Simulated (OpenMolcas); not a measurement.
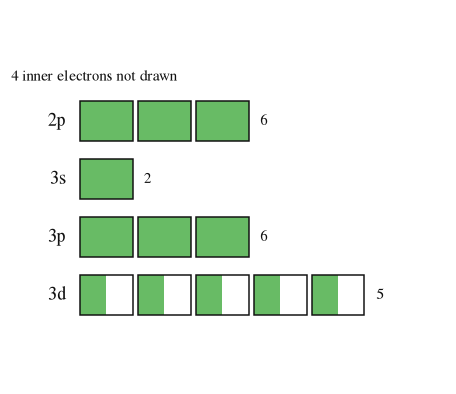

The outer shells of the leading configuration of the lowest level: a box for each of the 2l + 1 orbitals, shaded by the share of the shell that is filled, with the electron count at the right.

## Multiconfigurational calculation for Co⁴⁺ (part 1 of 2)

Co⁴⁺, among 6 point charges of −1 e at 2.02 Å, octahedron (Oh), whose field is part of the energies. Computed at this level: state-averaged CASSCF, active space 5 electrons in the shell 3d, basis ANO-RCC-VDZP, DKH2 scalar Hamiltonian, spin-orbit coupling by RASSI with atomic mean-field integrals (OpenMolcas).

**Input**
```
&GATEWAY
Coord
1

Co 0.0 0.0 0.0
Basis=ANO-RCC-VDZP
Group=XYZ
NoMove
AngMom=0.0 0.0 0.0
AMFI
XField
3 Angstrom 0
2.020000 0.000000 0.000000 -1.000000
0.000000 2.020000 0.000000 -1.000000
0.000000 0.000000 2.020000 -1.000000
&SEWARD
&RASSCF
FileOrb=start.orb
Symmetry=1
Spin=6
nActEl=5 0 0
Inactive=3 6
Ras2=5 0
CIRoot=1 1 1
SDav=1
CIMx=300
Iter=120 100
PrWF=0.3
OrbListing=Nothing
MaxOrb=0
>>> COPY $Project.JobIph JOB001
&RASSCF
FileOrb=start.orb
Symmetry=1
Spin=4
nActEl=5 0 0
Inactive=3 6
Ras2=5 0
CIRoot=24 24 1
SDav=24
CIMx=300
Iter=120 100
PrWF=0.3
OrbListing=Nothing
MaxOrb=0
>>> COPY $Project.JobIph JOB002
&RASSCF
FileOrb=start.orb
Symmetry=1
Spin=2
nActEl=5 0 0
Inactive=3 6
Ras2=5 0
CIRoot=75 75 1
SDav=75
CIMx=300
Iter=120 100
PrWF=0.3
OrbListing=Nothing
MaxOrb=0
>>> COPY $Project.JobIph JOB003
&RASSI
NrOfJobIphs=3 1 24 75
1
1 2 3 4 5 6 7 8 9 10 11 12 13 14 15 16 17 18 19 20 21 22 23 24
1 2 3 4 5 6 7 8 9 10 11 12 13 14 15 16 17 18 19 20 21 22 23 24 25 26 27
28 29 30 31 32 33 34 35 36 37 38 39 40 41 42 43 44 45 46 47 48 49 50 51
52 53 54 55 56 57 58 59 60 61 62 63 64 65 66 67 68 69 70 71 72 73 74 75
IphNames
JOB001
JOB002
JOB003
EJob
SpinOrbit
DIPRint=1.0
SOCoupling=1000.0
Subsets=2
Property=9
'ANGMOM' 1 'ANGMOM' 2 'ANGMOM' 3 'MLTPL  1' 1 'MLTPL  1' 2 'MLTPL  1' 3
'AMFI' 1 'AMFI' 2 'AMFI' 3
SOProperty=3
'ANGMOM' 1 'ANGMOM' 2 'ANGMOM' 3
```

The file start.orb holds starting orbitals from an earlier step. A driver script formed the levels outside the program, from RASSI's spin-orbit matrix and the active-space energies, averaged over the components of each term or state.

Launched with:
```bash
OMP_NUM_THREADS=1 MOLCAS_MEM=1689 MOLCAS_PROJECT=a pymolcas a.inp > a.log  # once for each step of the input, in one work folder
```

**Output (extracts)**
```
--- SEWARD ---
Basis set label: CO.ANO-RCC...5S4P2D1F.

      Electronic valence basis set:
      ------------------
      Associated Effective Charge  27.000000 au
      Associated Actual Charge     27.000000 au
      Nuclear Model: Point charge

      Shell  nPrim  nBasis  Cartesian Spherical Contaminant
         s      21       5        X
         p      15       4        X
         d      10       2                 X
         f       6       1                 X
                  Relativistic Douglas-Kroll-Hess integrals:
                    - DKH order of Hamiltonian: 2
                    - DKH order of Properties : 0
                  Atomic mean-field integrals
--- RASSCF ---
Wave function specifications:
      -----------------------------

      Number of closed shell electrons          18
      Number of electrons in active shells       5
      Max number of holes in RAS1 space          0
      Max nr of electrons in RAS3 space          0
      Number of inactive orbitals                9
      Number of active orbitals                  5
      Number of secondary orbitals              20
      Spin quantum number                      2.5
      State symmetry                             1
Orbital specifications:
      -----------------------

      Symmetry species                           1   2
                                                ag  au
      Frozen orbitals                            0   0
      Inactive orbitals                          3   6
      Active orbitals                            5   0
      RAS1 orbitals                              0   0
      RAS2 orbitals                              5   0
      RAS3 orbitals                              0   0
      Secondary orbitals                         7  13
      Deleted orbitals                           0   0
      Number of basis functions                 15  19
      Number of CSFs                             1
      Number of root(s) required                 1
      Iter CI   SX   CI       RASSCF       Energy    max ROT     max BLB   max BLB  Level Ln srch  Step   QN
          iter iter root      energy       change     param      element    value   shift minimum  type update
 Nr of preliminary CI iterations:   1
      Total energies have been shifted. Add                -1000.00 au
        1   1    5    1  -393.55304871    0.00E+00  -2.21E-01*   6  12 2 -7.19E-01*  0.00   0.00    SX    NO
        2   1    4    1  -394.29244852   -7.39E-01* -2.75E-02    6  12 2  3.21E-01*  0.00   0.00    SX    NO
        3   1    4    1  -394.31754126   -2.51E-02* -2.41E-02    6  12 2 -5.41E-02*  0.00   0.00    SX    NO
        4   1    4    1  -394.32074222   -3.20E-03*  1.11E-02    6  12 2  3.91E-02*  0.00   0.00    SX    NO
        5   1    4    1  -394.32151112   -7.69E-04* -3.84E-03    6  12 2 -1.89E-02*  0.00   0.66    QN   YES
        6   1    3    1  -394.32180032   -2.89E-04*  1.12E-04    4  11 1  2.92E-04*  0.00   1.02    QN   YES
        7   1    3    1  -394.32180049   -1.68E-07* -1.92E-06    6  12 2  1.83E-05   0.00   1.01    QN   YES
        8   1    2    1  -394.32180049   -1.75E-10  -1.69E-07    6  12 2  1.95E-06   0.00   1.11    QN   YES
      Convergence after  8 iterations
        9   1    2    1  -394.32180049   -2.50E-12  -1.69E-07    3   9 1 -2.10E-08   0.00   1.11    QN   YES
      Natural orbitals and occupation numbers for root  1
      sym 1:   1.000000   1.000000   1.000000   1.000000   1.000000
::    RASSCF root number  1 Total energy:  -1394.32180049
--- RASSCF ---
Wave function specifications:
      -----------------------------

      Number of closed shell electrons          18
      Number of electrons in active shells       5
      Max number of holes in RAS1 space          0
      Max nr of electrons in RAS3 space          0
      Number of inactive orbitals                9
      Number of active orbitals                  5
      Number of secondary orbitals              20
      Spin quantum number                      1.5
      State symmetry                             1
Orbital specifications:
      -----------------------

      Symmetry species                           1   2
                                                ag  au
      Frozen orbitals                            0   0
      Inactive orbitals                          3   6
      Active orbitals                            5   0
      RAS1 orbitals                              0   0
      RAS2 orbitals                              5   0
      RAS3 orbitals                              0   0
      Secondary orbitals                         7  13
      Deleted orbitals                           0   0
      Number of basis functions                 15  19
      Number of CSFs                            24
      Number of root(s) required                24
      Iter CI   SX   CI       RASSCF       Energy    max ROT     max BLB   max BLB  Level Ln srch  Step   QN
          iter iter root      energy       change     param      element    value   shift minimum  type update
 Nr of preliminary CI iterations:   1
      Total energies have been shifted. Add                -1000.00 au
        1   1    3    0  -394.07668592    0.00E+00   1.36E-02    4  11 1 -2.53E-02*  0.00   0.00    SX    NO
        2   1    4    0  -394.07779685   -1.11E-03* -4.70E-03    4  10 2 -2.02E-02*  0.00   0.00    SX    NO
        3   1    4    0  -394.07796236   -1.66E-04*  2.67E-03    4  10 2  8.33E-03*  0.00   0.00    SX    NO
        4   1    4    0  -394.07800448   -4.21E-05* -1.35E-03    4  10 2 -4.52E-03*  0.00   0.00    SX    NO
        5   1    4    0  -394.07801574   -1.13E-05* -4.61E-04    4  10 2  2.31E-03*  0.00   0.66    QN   YES
        6   1    2    0  -394.07801982   -4.08E-06*  7.69E-07    4  10 2  2.76E-06   0.00   1.00    QN   YES
        7   1    2    0  -394.07801982   -1.00E-11   1.35E-08    4   7 2  1.09E-07   0.00   1.00    QN   YES
      Convergence after  7 iterations
        8   1    2    0  -394.07801982   -2.27E-13   1.35E-08    4  10 2 -1.16E-08   0.00   1.00    QN   YES
      Natural orbitals and occupation numbers for root  1
      sym 1:   1.236276   1.022262   0.973084   1.006998   0.761381
      Natural orbitals and occupation numbers for root  2
      sym 1:   1.006117   1.023176   0.761552   1.236368   0.972787
      Natural orbitals and occupation numbers for root  3
      sym 1:   1.004106   1.216186   0.781194   1.046283   0.952232
::    RASSCF root number  1 Total energy:  -1394.12984683
::    RASSCF root number  2 Total energy:  -1394.12984683
::    RASSCF root number  3 Total energy:  -1394.12984683
::    RASSCF root number  4 Total energy:  -1394.12949288
::    RASSCF root number  5 Total energy:  -1394.12949288
::    RASSCF root number  6 Total energy:  -1394.12949288
::    RASSCF root number  7 Total energy:  -1394.12928113
::    RASSCF root number  8 Total energy:  -1394.12928113
::    RASSCF root number  9 Total energy:  -1394.12916486
::    RASSCF root number 10 Total energy:  -1394.09882947
::    RASSCF root number 11 Total energy:  -1394.09882947
::    RASSCF root number 12 Total energy:  -1394.09882947
::    RASSCF root number 13 Total energy:  -1394.08296591
::    RASSCF root number 14 Total energy:  -1394.08296591
::    RASSCF root number 15 Total energy:  -1394.08296591
::    RASSCF root number 16 Total energy:  -1394.08253403
::    RASSCF root number 17 Total energy:  -1394.08253403
::    RASSCF root number 18 Total energy:  -1394.00001549
::    RASSCF root number 19 Total energy:  -1394.00001549
::    RASSCF root number 20 Total energy:  -1394.00001549
::    RASSCF root number 21 Total energy:  -1393.99919372
::    RASSCF root number 22 Total energy:  -1393.99919372
::    RASSCF root number 23 Total energy:  -1393.99919372
::    RASSCF root number 24 Total energy:  -1393.99864758
--- RASSCF ---
Wave function specifications:
      -----------------------------

      Number of closed shell electrons          18
      Number of electrons in active shells       5
      Max number of holes in RAS1 space          0
      Max nr of electrons in RAS3 space          0
      Number of inactive orbitals                9
      Number of active orbitals                  5
      Number of secondary orbitals              20
      Spin quantum number                      0.5
      State symmetry                             1
Orbital specifications:
      -----------------------

      Symmetry species                           1   2
                                                ag  au
      Frozen orbitals                            0   0
      Inactive orbitals                          3   6
      Active orbitals                            5   0
      RAS1 orbitals                              0   0
      RAS2 orbitals                              5   0
      RAS3 orbitals                              0   0
      Secondary orbitals                         7  13
      Deleted orbitals                           0   0
      Number of basis functions                 15  19
      Number of CSFs                            75
      Number of root(s) required                75
      Iter CI   SX   CI       RASSCF       Energy    max ROT     max BLB   max BLB  Level Ln srch  Step   QN
          iter iter root      energy       change     param      element    value   shift minimum  type update
 Nr of preliminary CI iterations:   1
      Total energies have been shifted. Add                -1000.00 au
        1   1    3    0  -393.93255778    0.00E+00  -8.07E-03    6  13 1 -1.52E-02*  0.00   0.00    SX    NO
        2   1    4    0  -393.93296630   -4.09E-04* -2.75E-03    4  10 2 -1.23E-02*  0.00   0.00    SX    NO
        3   1    4    0  -393.93302628   -6.00E-05*  1.57E-03    4  10 2  5.01E-03*  0.00   0.00    SX    NO
        4   1    4    0  -393.93304149   -1.52E-05*  7.91E-04    4  10 2 -2.73E-03*  0.00   0.00    SX    NO
        5   1    4    0  -393.93304553   -4.04E-06*  2.70E-04    4  10 2  1.39E-03*  0.00   0.66    QN   YES
        6   1    2    0  -393.93304699   -1.46E-06* -3.62E-07    6  13 1 -9.23E-07   0.00   1.00    QN   YES
        7   1    2    0  -393.93304699    0.00E+00  -1.60E-08    4  10 2 -1.04E-07   0.00   0.33    QN   YES
      Convergence after  7 iterations
        8   1    2    0  -393.93304699   -4.55E-13  -1.60E-08    4  10 2 -1.00E-08   0.00   0.33    QN   YES
      Natural orbitals and occupation numbers for root  1
      sym 1:   1.143900   0.856412   0.854557   1.138123   1.007009
      Natural orbitals and occupation numbers for root  2
      sym 1:   1.137826   0.856581   0.854478   1.143854   1.007260
      Natural orbitals and occupation numbers for root  3
      sym 1:   1.133338   0.855363   0.856617   1.010376   1.144306
::    RASSCF root number  1 Total energy:  -1394.04819136
::    RASSCF root number  2 Total energy:  -1394.04819136
::    RASSCF root number  3 Total energy:  -1394.04819136
::    RASSCF root number  4 Total energy:  -1394.04810674
::    RASSCF root number  5 Total energy:  -1394.04792019
::    RASSCF root number  6 Total energy:  -1394.04792019
::    RASSCF root number  7 Total energy:  -1394.04792019
::    RASSCF root number  8 Total energy:  -1394.04784098
::    RASSCF root number  9 Total energy:  -1394.04784098
::    RASSCF root number 10 Total energy:  -1394.04783749
::    RASSCF root number 11 Total energy:  -1394.04783749
::    RASSCF root number 12 Total energy:  -1394.04783749
::    RASSCF root number 13 Total energy:  -1394.04746553
::    RASSCF root number 14 Total energy:  -1394.01270416
::    RASSCF root number 15 Total energy:  -1394.01270416
::    RASSCF root number 16 Total energy:  -1394.01270416
::    RASSCF root number 17 Total energy:  -1394.01073272
::    RASSCF root number 18 Total energy:  -1394.01073272
::    RASSCF root number 19 Total energy:  -1394.00473449
::    RASSCF root number 20 Total energy:  -1394.00473449
::    RASSCF root number 21 Total energy:  -1394.00473449
::    RASSCF root number 22 Total energy:  -1394.00456654
::    RASSCF root number 23 Total energy:  -1394.00287011
::    RASSCF root number 24 Total energy:  -1394.00287011
::    RASSCF root number 25 Total energy:  -1394.00287011
::    RASSCF root number 26 Total energy:  -1393.98525799
::    RASSCF root number 27 Total energy:  -1393.98525799
::    RASSCF root number 28 Total energy:  -1393.98525799
::    RASSCF root number 29 Total energy:  -1393.98497141
::    RASSCF root number 30 Total energy:  -1393.98497141
```

(Continued in part 2.) Outcome of the run: converged.

Cost: the OpenMolcas run behind this took 16 s of wall time on one thread of AMD EPYC 9R45 (Zen 5). The host was shared with other jobs, which can slow a run.
